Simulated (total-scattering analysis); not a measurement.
# The rutile-type solid solution (Ge₀.₇₃,Sn₀.₂₇)O₂ from 100 to 1900 K: peaks of G(r) and thermal motion

576 atoms of the rutile-type solid solution (Ge₀.₇₃,Sn₀.₂₇)O₂ were heated step by step at zero pressure. The method: classical molecular dynamics, Morse and Coulomb pair potential with partial charges (Pedone, Malavasi, Menziani, Cormack and Segre, J. Phys. Chem. B 110, 11780 (2006)). On the left stands the X-ray G(r) at three temperatures, each an average over 5.2 ps, on the right the mean square displacement along one direction.

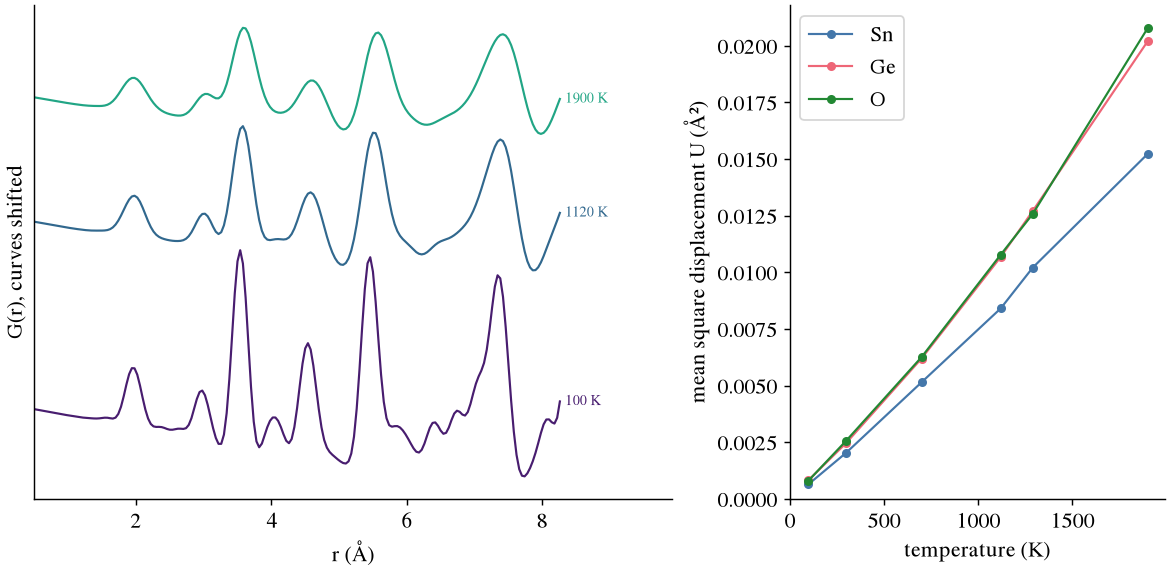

The peaks of G(r) are the distances between atoms; small ripples between them can come from the limited range of Q. Heating makes them wider and lower, since every atom swings further: U of O grows from 0.0026 Å² at 300 K to 0.021 Å² at 1900 K. Over that range T rises 6.3-fold and U between 7.5-fold (Sn) and 8.2-fold (Ge), more than in proportion, since the vibrations aren't quite harmonic. The motion is classical, so U goes to zero with the temperature; real atoms keep their zero-point motion. None of the runs shown melted in its few picoseconds. A small perfect crystal without a surface can be heated well beyond its melting point before it melts.

Unless a measurement is named, the values are calculated.

Run time: 2 min on 1 thread of AMD EPYC 9R45 (Zen 5), shared host (LAMMPS, dynamics of 58500 steps in all, Sn13Ge35O96, 576 atoms).
